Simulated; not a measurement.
# Magnetic state of CeSi2Pd2 from several starts

Does CeSi2Pd2 prefer parallel or opposed moments?

Main program and level: unnamed code; PBE with U = 6 eV on Ce f; plane-wave spin-polarised DFT, collinear, default PAW files, self-consistent single point.

**What experiment says.**

For CePd2Si2, ThCr2Si2-type tetragonal (earlier work), “Anisotropic magnetic properties and crystal electric field studies on CePd2Ge2 single crystal” (2013, arxiv:1307.5662) quotes earlier work: moment (ordered moment per Ce) 0.62 μB [literature value quoted in passing; method, sample form and temperature not stated …].

Most raw output is cut from this account.

In doubt: a part-filled 4f shell, where there is one, can sit in one of many states (steps 2, 3, 4, 5, 6, 7), so energies may not be the lowest and differences between runs may mislead.

**1. Set-up**

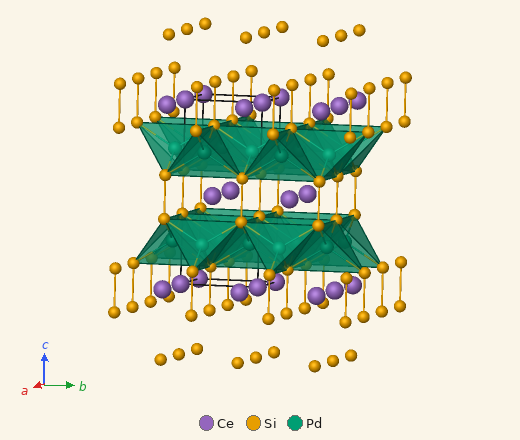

Start, viewed slightly off an axis; cerium purple, silicon orange, palladium teal. 2×2×1 cells are drawn. This picture shows the conventional cell, with its axes. Some periodic images of atoms are drawn too.

**2. Run 1 (ferro +)**

A self-consistent run from these starting moments shows which magnetic state they lead to.

All moments start parallel, the simplest order.

input.yaml reads:

```yaml
crystal:
  lattice:
    - [-2.1178150268, 2.1178150268, 4.9530901522]
    - [2.1178150268, -2.1178150268, 4.9530901522]
    - [2.1178150268, 2.1178150268, -4.9530901522]
  atoms:
    - { symbol: Ce, position: [0.0, 0.0, 0.0], spin: 1.0 }
    - { symbol: Si, position: [0.61909793, 0.61909793, 0.0] }
    - { symbol: Si, position: [0.38090207, 0.38090207, 0.0] }
    - { symbol: Pd, position: [0.25, 0.75, 0.5] }
    - { symbol: Pd, position: [0.75, 0.25, 0.5] }
magnetization:
  spin_polarized: true
kpoints:
  mp_grid: { grid: [12, 12, 12] }
hamiltonian:
  xc: pbe
  hubbard: { sites: [{ species: Ce, l: f, u_eff: 6.0 }] }
scf:
  occupations: { method: fermi_dirac, width: 0.15 }
checkpoint:
  write: ground.run
  compress: false
  write_wavefunctions: false
  write_every: 100000
```

Command:

```
> dft run input.yaml --threads 4 --pin off --max-ram 8192MiB --backend cpu --events-out ev --progress --plain --runs-dir out
```

The job ended after 76 s (4 threads of Arm Neoverse V2, shared host; peak memory 1.8 GiB; 4.8 min of CPU time).

Site moment by atom:

```tsv
atom	site moment (μB)
Ce1	0.988
Si2	-0.003
Si3	-0.003
Pd4	-0.001
Pd5	-0.001
```

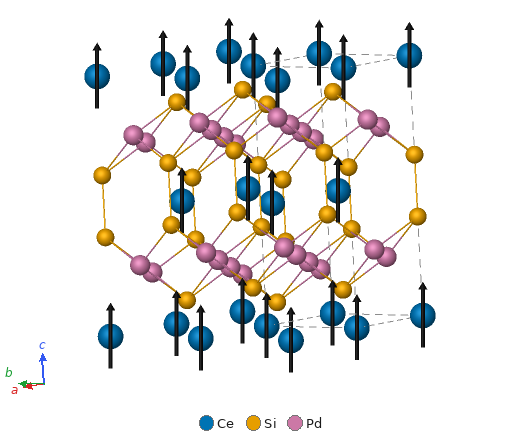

Site moment as arrows, the longest 0.988 μB. Up and down stand for the sign. Arrows give size and sign along the axis of quantisation, drawn up and down the page. 2×2×1 conventional cells are drawn. Some periodic images of atoms are drawn too.

The run ends ferromagnetic, with moments up to 0.988 μB.

**3. Run 2 (antiferro q=(0,1/2,0) +−)**

Wavevectors q are in fractions of the reciprocal vectors of the first cell as typed.

Opposed moments come next; the k mesh has the same density, so that energies compare.

To compare like with like, the orbital state of the lowest run so far is carried over.

This order needs a doubled cell of 10 atoms.

input.yaml reads:

```yaml
crystal:
  lattice:
    - [-2.1178150268, 2.1178150268, 4.9530901522]
    - [4.2356300536, -4.2356300536, 9.9061803044]
    - [2.1178150268, 2.1178150268, -4.9530901522]
  atoms:
    - { symbol: Ce, position: [0.0, 0.0, 0.0], spin: 1.0 }
    - { symbol: Ce, position: [0.0, 0.5, 0.0], spin: -1.0 }
    - { symbol: Si, position: [0.61909793, 0.309548965, 0.0] }
    - { symbol: Si, position: [0.61909793, 0.809548965, 0.0] }
    - { symbol: Si, position: [0.38090207, 0.190451035, 0.0] }
    - { symbol: Si, position: [0.38090207, 0.690451035, 0.0] }
    - { symbol: Pd, position: [0.25, 0.375, 0.5] }
    - { symbol: Pd, position: [0.25, 0.875, 0.5] }
    - { symbol: Pd, position: [0.75, 0.125, 0.5] }
    - { symbol: Pd, position: [0.75, 0.625, 0.5] }
magnetization:
  spin_polarized: true
kpoints:
  mp_grid: { grid: [12, 6, 12] }
hamiltonian:
  xc: pbe
  hubbard:
    occupation_matrices:
      a0_more:
        matrix:
          - [0.0049, 0.0, 0.0, -0.0002, 0.0, 0.0, 0.0]
          - [0.0, 0.0061, 0.0, 0.0, 0.0, 0.0011, 0.0]
          - [0.0, 0.0, 0.6216, 0.0, 0.0, 0.0, -0.4768]
          - [-0.0002, 0.0, 0.0, 0.0072, 0.0, 0.0, 0.0]
          - [0.0, 0.0, 0.0, 0.0, 0.0047, 0.0, 0.0]
          - [0.0, 0.0011, 0.0, 0.0, 0.0, 0.0044, 0.0]
          - [0.0, 0.0, -0.4768, 0.0, 0.0, 0.0, 0.3724]
      a0_less:
        matrix:
          - [0.0046, 0.0, 0.0, 0.0001, 0.0, 0.0, 0.0]
          - [0.0, 0.0054, 0.0, 0.0, 0.0, 0.0009, 0.0]
          - [0.0, 0.0, 0.0049, 0.0, 0.0, 0.0, -0.0003]
          - [0.0001, 0.0, 0.0, 0.0062, 0.0, 0.0, 0.0]
          - [0.0, 0.0, 0.0, 0.0, 0.0045, 0.0, 0.0]
          - [0.0, 0.0009, 0.0, 0.0, 0.0, 0.0041, 0.0]
          - [0.0, 0.0, -0.0003, 0.0, 0.0, 0.0, 0.0039]
    sites:
      - { site: 0, l: f, u_eff: 6.0, starting_ns: [{ spin: up, occupation_matrix: a0_more }, { spin: down, occupation_matrix: a0_less }] }
      - { site: 1, l: f, u_eff: 6.0, starting_ns: [{ spin: up, occupation_matrix: a0_less }, { spin: down, occupation_matrix: a0_more }] }
scf:
  occupations: { method: fermi_dirac, width: 0.15 }
  lower_state_search: "off"
checkpoint:
  write: ground.run
  compress: false
  write_wavefunctions: false
  write_every: 100000
output:
  write_density: true
  write_potential: true
  elf: true
  volumetric_format: npy
```

Elapsed: 2.2 min, on 4 threads; peak memory 4.4 GiB; 8.6 min of CPU time.

Site moment by atom:

```tsv
atom	site moment (μB)
Ce1	0.991
Ce2	-0.991
Si3	0.000
Si4	0.000
Si5	0.000
Si6	0.000
Pd7	0.003
Pd8	-0.003
Pd9	-0.003
Pd10	0.003
```

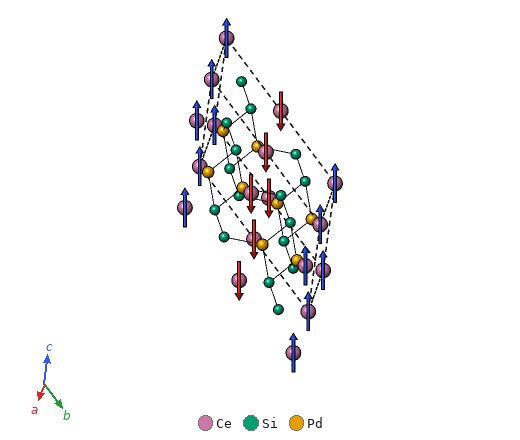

Site moment as arrows, the longest 0.991 μB. Up and down stand for the sign. Arrows give size and sign along the axis of quantisation, drawn up and down the page. The two directions have two colours. 2×1×1 cells are drawn. Some periodic images of atoms are drawn too.

The run ends antiferromagnetic, with moments up to 0.991 μB.

**4. Order 3, typed as antiferro q=(1/2,1/2,1/2) +−**

To compare like with like, the orbital state of the lowest run so far is carried over.

This order needs a doubled cell of 10 atoms.

This run holds the same structure in another cell (a 5.788 → 11.576 Å, b 11.576 → 9.906 Å, c 5.788 → 4.236 Å, α 137.1 → 90.0°, β 137.1 → 68.5°, γ 62.3 → 31.2°).

input.yaml reads:

```yaml
crystal:
  lattice:
    - [-4.2356300536, 4.2356300536, 9.9061803044]
    - [0.0, 0.0, 9.9061803044]
    - [0.0, 4.2356300536, 0.0]
  atoms:
    - { symbol: Ce, position: [0.0, 0.0, 0.0], spin: 1.0 }
    - { symbol: Ce, position: [0.5, 0.0, 0.0], spin: -1.0 }
    - { symbol: Si, position: [0.0, 0.61909793, 0.0] }
    - { symbol: Si, position: [0.5, 0.61909793, 0.0] }
    - { symbol: Si, position: [0.0, 0.38090207, 0.0] }
    - { symbol: Si, position: [0.5, 0.38090207, 0.0] }
    - { symbol: Pd, position: [0.5, 0.75, 0.5] }
    - { symbol: Pd, position: [0.0, 0.75, 0.5] }
    - { symbol: Pd, position: [0.0, 0.25, 0.5] }
    - { symbol: Pd, position: [0.5, 0.25, 0.5] }
magnetization:
  spin_polarized: true
kpoints:
  mp_grid: { grid: [6, 12, 12] }
hamiltonian:
  xc: pbe
  hubbard:
    occupation_matrices:
      a0_more:
        matrix:
          - [0.0049, 0.0, 0.0, -0.0002, 0.0, 0.0, 0.0]
          - [0.0, 0.0061, 0.0, 0.0, 0.0, 0.0011, 0.0]
          - [0.0, 0.0, 0.6212, 0.0, 0.0002, 0.0, -0.4769]
          - [-0.0002, 0.0, 0.0, 0.0071, 0.0, 0.0, 0.0]
          - [0.0, 0.0, 0.0002, 0.0, 0.0047, 0.0, -0.0002]
          - [0.0, 0.0011, 0.0, 0.0, 0.0, 0.0043, 0.0]
          - [0.0, 0.0, -0.4769, 0.0, -0.0002, 0.0, 0.3727]
      a0_less:
        matrix:
          - [0.0046, 0.0, 0.0, 0.0001, 0.0, 0.0, 0.0]
          - [0.0, 0.0054, 0.0, 0.0, 0.0, 0.0009, 0.0]
          - [0.0, 0.0, 0.0049, 0.0, 0.0, 0.0, -0.0003]
          - [0.0001, 0.0, 0.0, 0.0062, 0.0, 0.0, 0.0]
          - [0.0, 0.0, 0.0, 0.0, 0.0045, 0.0, 0.0]
          - [0.0, 0.0009, 0.0, 0.0, 0.0, 0.0041, 0.0]
          - [0.0, 0.0, -0.0003, 0.0, 0.0, 0.0, 0.0038]
    sites:
      - { site: 0, l: f, u_eff: 6.0, starting_ns: [{ spin: up, occupation_matrix: a0_more }, { spin: down, occupation_matrix: a0_less }] }
      - { site: 1, l: f, u_eff: 6.0, starting_ns: [{ spin: up, occupation_matrix: a0_less }, { spin: down, occupation_matrix: a0_more }] }
scf:
  occupations: { method: fermi_dirac, width: 0.15 }
  lower_state_search: "off"
checkpoint:
  write: ground.run
  compress: false
  write_wavefunctions: false
  write_every: 100000
```

Elapsed: 2.4 min, on 4 threads; peak memory 4.7 GiB.

Site moment by atom:

```tsv
atom	site moment (μB)
Ce1	0.990
Ce2	-0.990
Si3	0.003
Si4	-0.003
Si5	0.003
Si6	-0.003
Pd7	0.006
Pd8	-0.006
Pd9	-0.006
Pd10	0.006
```

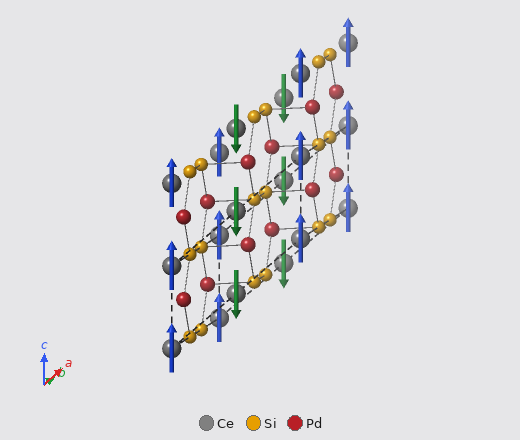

Site moment as arrows, the longest 0.990 μB. Up and down stand for the sign. Arrows give size and sign along the axis of quantisation, drawn up and down the page. The two directions have two colours. 1×1×2 cells are drawn. Some periodic images of atoms are drawn too.

The run ends antiferromagnetic, with moments up to 0.990 μB, 0.0563 meV an atom below the first run in free energy.

**5. Run 4 (antiferro q=(0,0,1/2) +−)**

The shells start from the occupation matrices of the lowest run so far, in the hope that the orders share one orbital state.

This order needs a doubled cell of 10 atoms.

This run holds the same structure in another cell (a 11.576 → 5.788 Å, b 9.906 → 5.788 Å, c 4.236 → 11.576 Å, α 90.0 → 137.1°, β 68.5 → 137.1°, γ 31.2 → 62.3°).

input.yaml reads:

```yaml
crystal:
  lattice:
    - [-2.1178150268, 2.1178150268, 4.9530901522]
    - [2.1178150268, -2.1178150268, 4.9530901522]
    - [4.2356300536, 4.2356300536, -9.9061803044]
  atoms:
    - { symbol: Ce, position: [0.0, 0.0, 0.0], spin: 1.0 }
    - { symbol: Ce, position: [0.0, 0.0, 0.5], spin: -1.0 }
    - { symbol: Si, position: [0.61909793, 0.61909793, 0.0] }
    - { symbol: Si, position: [0.61909793, 0.61909793, 0.5] }
    - { symbol: Si, position: [0.38090207, 0.38090207, 0.0] }
    - { symbol: Si, position: [0.38090207, 0.38090207, 0.5] }
    - { symbol: Pd, position: [0.25, 0.75, 0.25] }
    - { symbol: Pd, position: [0.25, 0.75, 0.75] }
    - { symbol: Pd, position: [0.75, 0.25, 0.25] }
    - { symbol: Pd, position: [0.75, 0.25, 0.75] }
magnetization:
  spin_polarized: true
kpoints:
  mp_grid: { grid: [12, 12, 6] }
hamiltonian:
  xc: pbe
  hubbard:
    occupation_matrices:
      a0_more:
        matrix:
          - [0.0049, 0.0, 0.0, -0.0002, 0.0, 0.0, 0.0]
          - [0.0, 0.0062, 0.0, 0.0, 0.0, 0.0011, 0.0]
          - [0.0, 0.0, 0.6215, 0.0, 0.0002, 0.0, -0.4767]
          - [-0.0002, 0.0, 0.0, 0.0071, 0.0, 0.0, 0.0]
          - [0.0, 0.0, 0.0002, 0.0, 0.0047, 0.0, -0.0002]
          - [0.0, 0.0011, 0.0, 0.0, 0.0, 0.0044, 0.0]
          - [0.0, 0.0, -0.4767, 0.0, -0.0002, 0.0, 0.3723]
      a0_less:
        matrix:
          - [0.0046, 0.0, 0.0, 0.0, 0.0, 0.0, 0.0]
          - [0.0, 0.0054, 0.0, 0.0, 0.0, 0.0009, 0.0]
          - [0.0, 0.0, 0.0049, 0.0, 0.0, 0.0, -0.0003]
          - [0.0, 0.0, 0.0, 0.0063, 0.0, 0.0, 0.0]
          - [0.0, 0.0, 0.0, 0.0, 0.0045, 0.0, 0.0]
          - [0.0, 0.0009, 0.0, 0.0, 0.0, 0.0041, 0.0]
          - [0.0, 0.0, -0.0003, 0.0, 0.0, 0.0, 0.0038]
    sites:
      - { site: 0, l: f, u_eff: 6.0, starting_ns: [{ spin: up, occupation_matrix: a0_more }, { spin: down, occupation_matrix: a0_less }] }
      - { site: 1, l: f, u_eff: 6.0, starting_ns: [{ spin: up, occupation_matrix: a0_less }, { spin: down, occupation_matrix: a0_more }] }
scf:
  occupations: { method: fermi_dirac, width: 0.15 }
  lower_state_search: "off"
checkpoint:
  write: ground.run
  compress: false
  write_wavefunctions: false
  write_every: 100000
```

It took 3.7 min on 4 threads; peak memory 6.7 GiB; 15 min of CPU time.

The run ends antiferromagnetic, with moments up to 0.989 μB.

**6. Run 5 (antiferro q=(0,1/2,0) +−)**

An open shell under U can end in several orbital states, so this order is run again from the occupation matrices of the lowest run so far.

input.yaml, the sections that differ from step 5:

```yaml
crystal:
  lattice:
    - [-2.1178150268, 2.1178150268, 4.9530901522]
    - [4.2356300536, -4.2356300536, 9.9061803044]
    - [2.1178150268, 2.1178150268, -4.9530901522]
  atoms:
    - { symbol: Ce, position: [0.0, 0.0, 0.0], spin: 1.0 }
    - { symbol: Ce, position: [0.0, 0.5, 0.0], spin: -1.0 }
    - { symbol: Si, position: [0.61909793, 0.309548965, 0.0] }
    - { symbol: Si, position: [0.61909793, 0.809548965, 0.0] }
    - { symbol: Si, position: [0.38090207, 0.190451035, 0.0] }
    - { symbol: Si, position: [0.38090207, 0.690451035, 0.0] }
    - { symbol: Pd, position: [0.25, 0.375, 0.5] }
    - { symbol: Pd, position: [0.25, 0.875, 0.5] }
    - { symbol: Pd, position: [0.75, 0.125, 0.5] }
    - { symbol: Pd, position: [0.75, 0.625, 0.5] }
kpoints:
  mp_grid: { grid: [12, 6, 12] }
# magnetization, hamiltonian, scf, checkpoint: as in step 5
```

Run time: 2.1 min. Hardware: 4 threads; peak memory 4.4 GiB.

The run ends antiferromagnetic, with moments up to 0.991 μB.

It ends on the same state as the earlier run of this order.

**7. Order 6, typed as ferro +**

An open shell under U can end in several orbital states, so this order is run again from the occupation matrices of the lowest run so far.

input.yaml reads:

```yaml
crystal:
  lattice:
    - [-2.1178150268, 2.1178150268, 4.9530901522]
    - [2.1178150268, -2.1178150268, 4.9530901522]
    - [2.1178150268, 2.1178150268, -4.9530901522]
  atoms:
    - { symbol: Ce, position: [0.0, 0.0, 0.0], spin: 1.0 }
    - { symbol: Si, position: [0.61909793, 0.61909793, 0.0] }
    - { symbol: Si, position: [0.38090207, 0.38090207, 0.0] }
    - { symbol: Pd, position: [0.25, 0.75, 0.5] }
    - { symbol: Pd, position: [0.75, 0.25, 0.5] }
magnetization:
  spin_polarized: true
kpoints:
  mp_grid: { grid: [12, 12, 12] }
hamiltonian:
  xc: pbe
  hubbard:
    occupation_matrices:
      a0_more:
        matrix:
          - [0.0049, 0.0, 0.0, -0.0002, 0.0, 0.0, 0.0]
          - [0.0, 0.0062, 0.0, 0.0, 0.0, 0.0011, 0.0]
          - [0.0, 0.0, 0.6215, 0.0, 0.0002, 0.0, -0.4767]
          - [-0.0002, 0.0, 0.0, 0.0071, 0.0, 0.0, 0.0]
          - [0.0, 0.0, 0.0002, 0.0, 0.0047, 0.0, -0.0002]
          - [0.0, 0.0011, 0.0, 0.0, 0.0, 0.0044, 0.0]
          - [0.0, 0.0, -0.4767, 0.0, -0.0002, 0.0, 0.3723]
      a0_less:
        matrix:
          - [0.0046, 0.0, 0.0, 0.0, 0.0, 0.0, 0.0]
          - [0.0, 0.0054, 0.0, 0.0, 0.0, 0.0009, 0.0]
          - [0.0, 0.0, 0.0049, 0.0, 0.0, 0.0, -0.0003]
          - [0.0, 0.0, 0.0, 0.0063, 0.0, 0.0, 0.0]
          - [0.0, 0.0, 0.0, 0.0, 0.0045, 0.0, 0.0]
          - [0.0, 0.0009, 0.0, 0.0, 0.0, 0.0041, 0.0]
          - [0.0, 0.0, -0.0003, 0.0, 0.0, 0.0, 0.0038]
    sites:
      - { site: 0, l: f, u_eff: 6.0, starting_ns: [{ spin: up, occupation_matrix: a0_more }, { spin: down, occupation_matrix: a0_less }] }
scf:
  occupations: { method: fermi_dirac, width: 0.15 }
  lower_state_search: "off"
checkpoint:
  write: ground.run
  compress: false
  write_wavefunctions: false
  write_every: 100000
```

Run time: 1.7 min. Hardware: 4 threads; peak memory 2.6 GiB; 6.8 min of CPU time.

The run ends ferromagnetic, with moments up to 0.988 μB.

It ends on the same state as the earlier run of this order.

**8. Ranking**

Lowest of the starts tried; no proof of the ground state. Ranking, by row:

```tsv
typed order	final state	order kept	energy over the lowest (meV an atom)	energy (meV a magnetic atom)	largest moment (μB)	net moment (μB a cell)	atoms
antiferro q=(1/2,1/2,1/2) +-	antiferromagnetic	yes	0	0	0.99	0	10
antiferro q=(0,1/2,0) +-	antiferromagnetic	yes	0.02	0.098	0.991	0	10
ferro +	ferromagnetic	yes	0.056	0.282	0.988	1.024	5
antiferro q=(0,0,1/2) +-	antiferromagnetic	yes	0.094	0.47	0.989	0	10
```

**9. Results**

```json
{
 "lowest state found": "antiferromagnetic (typed antiferro q=(1/2,1/2,1/2) +−)",
 "largest site moment in that state": "0.990 μB",
 "net moment a cell in that state": "0 μB",
 "next state": "antiferromagnetic, 0.0983 meV a magnetic atom higher"
}
```

**Reading.** Of the runs that finished, the antiferromagnetic state from the start «antiferro q=(1/2,1/2,1/2) +−» lies lowest, with moments up to 0.990 μB, 0.098 meV a magnetic atom below the next, another antiferromagnetic state. The two lowest states lie so close that the mesh, the functional or spin–orbit coupling could swap them. The moments on Ce change by no more than 1 % between the orders, so they keep their size. These are free energies at a smearing of 0.15 eV; extrapolated to zero width the step to the next state is 0.0593 meV a magnetic atom.

What this leaves open: Only free energies at a smearing of 0.15 eV are compared; with states at the Fermi level the differences shift at zero width. Only 4 distinct collinear end states were compared; further patterns, canted and longer-period orders are not in the ranking. Computed site moments are spin alone, inside a sphere; measured ones hold the orbital part as well. The cell is a computed entry of a database, at its computed volume; whether it is the phase that this substance takes at low temperature was not checked, so the results belong to this structure alone. The program's own search for lower states was off in the run that this rests on. Compounds of Ce, Sm and Yb can be of mixed valence; a U then imposes a local moment that the real crystal need not have. Open f shells have many stationary orbital fillings and no spin–orbit coupling acts here, so the state need not be the lowest and spin-only moments miss the orbital part.

Computed beside measured:

| quantity | measured | PBE with U = 6 eV on Ce f |
| --- | --- | --- |
| moment (Ce) (μB) | 0.62 | 0.99 (+59.7 %) |

Measured values from arxiv:1307.5662 (2013).

**Verdict.** The moment is off by +59.7 %. No cell relaxation is part of this session.

[Logs and program files are shortened in this print: banners, set-up blocks, solver, clock and traceback lines can be left out without a mark of their own.]

[Logs are printed without paths, hosts, clocks, repeated set-up lines and the standing remarks that a program may print on its own settings, such as how far it seeks lower states.]

[Hosts, paths, dates, database ids (printed as entryN), source tags and the programs' standing remarks are cut or masked in the printed files.]

[Where a cell is said to come from a database of computed structures, the database is the Materials Project.]
